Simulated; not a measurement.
# Pt on the Si site in Si₃N₄: how the atoms around it move

Pt on the Si site in Si₃N₄, a crystal with space group P6₃/m: charge state +1, in a supercell of 126 atoms whose total spin moment was set to 1 μB. The atoms were relaxed with PBEsol.

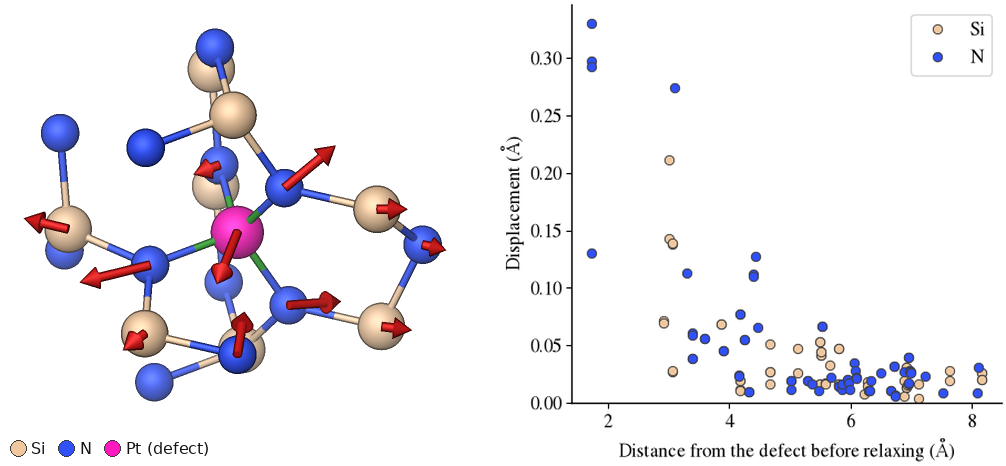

Left: the surroundings of the defect before relaxing, with arrows 4 times as long as the displacements. Right: how far each other atom moves.

The nearest neighbours of the Pt atom are four N. Their distance from it grows from 1.74 to 1.96 Å on average. They don't all do so alike: afterwards they lie between 1.85 and 2.01 Å away. Pt itself leaves the site's centre by 0.34 Å. The largest displacement of another atom is 0.33 Å; beyond 4.4 Å, half the shortest distance between a defect and its periodic image, no atom moves by more than 0.13 Å.

The run (relaxation of atoms, PBEsol, spin-polarised, Si53PtN72, 126 atoms, charge +1, k-mesh 1×1×1, cutoff 420 eV) took 15 min on 4 threads of Arm Neoverse V1, shared host.
